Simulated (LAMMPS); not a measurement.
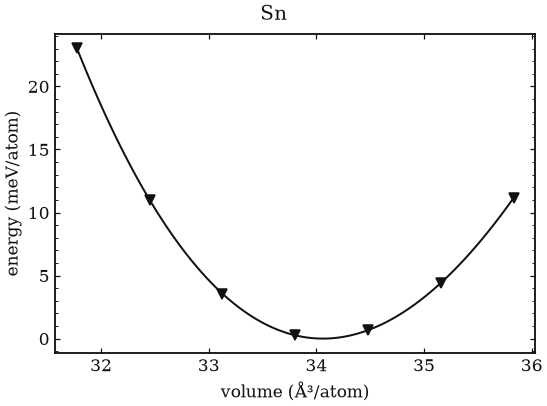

Plotted: energy against volume for Sn, space group Fd-3m (No. 227).

The given structure:
```
CELL_PARAMETERS angstrom
0.00000 3.23334 3.23334
3.23334 0.00000 3.23334
3.23334 3.23334 0.00000
ATOMIC_POSITIONS crystal
Sn 0.75000 0.75000 0.75000
Sn 0.50000 0.50000 0.50000
```

Computed with LAMMPS 22 Jul 2025 update 4: interatomic potential or force field; energies at scaled volumes of the given cell, shape and fractions fixed unless a setting frees them, counted from the fit's minimum, third-order Birch-Murnaghan fit.

- method: MEAM
- potentials: library.meam

From this curve and the settings, what does the calculation give for the pressure at the same points?

The pressure falls from 3.43 GPa at volume 31.77 Å³/atom to −1.93 GPa at 35.83 Å³/atom, and changes sign near 34.07 Å³/atom.

```tsv
volume (Å³/atom)	pressure (GPa)
31.77	3.43
32.45	2.29
33.13	1.25
33.80	0.33
34.48	-0.51
35.16	-1.26
35.83	-1.93
```

The LAMMPS run behind this needed 0.14 s (wall time) on one thread of Arm Neoverse V1. Command: `lmp -in in.lammps -log none -nocite`. The host was shared with other jobs, which can slow a run.
